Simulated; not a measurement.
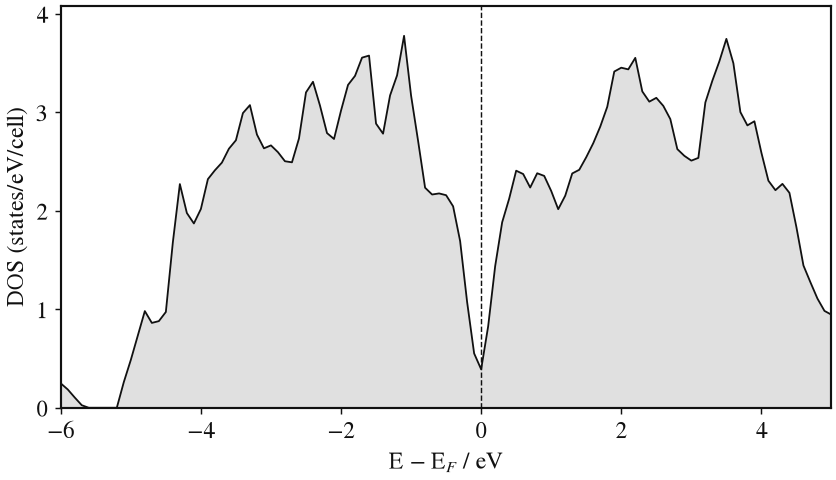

Density of states. Energies are counted from the Fermi level.

Calculation on Sb, space group P2_1/m (No. 11), 4 atoms in the cell; a = 4.53 Å, b = 4.42 Å, c = 6.50 Å, α = 90.00°, β = 101.72°, γ = 90.00°.

Method: PBEsol, built-in PAW, no spin polarisation, no spin-orbit coupling, 6×6×4 k mesh in the self-consistent step, 420 eV cutoff, Fermi-Dirac smearing of 0.05 eV.

Q: Metal or insulator, and how many states lie at the Fermi level?

A: It is a metal. The density of states is about 0.56 per eV and cell at the Fermi level (mean within 0.1 eV) and changes fast nearby: within 0.3 eV it runs from 0.39 to 1.9 per eV and cell.

The density of states comes from the program's own step for it, whose mesh and broadening can differ from those of the self-consistent step. Spin-orbit coupling is left out, which matters for Sb. The PAW data sets were made with another functional. The k mesh is thin for a metal, so its Fermi level is uncertain. This isn't the form of Sb at room conditions, which is rhombohedral.

Time and hardware: a run of the calculation behind this (4 atoms in its input) took 41 s of wall time on 2 threads of AMD EPYC 7571, with a peak memory of 0.62 GiB. The host was shared with other jobs. The program was a development build.
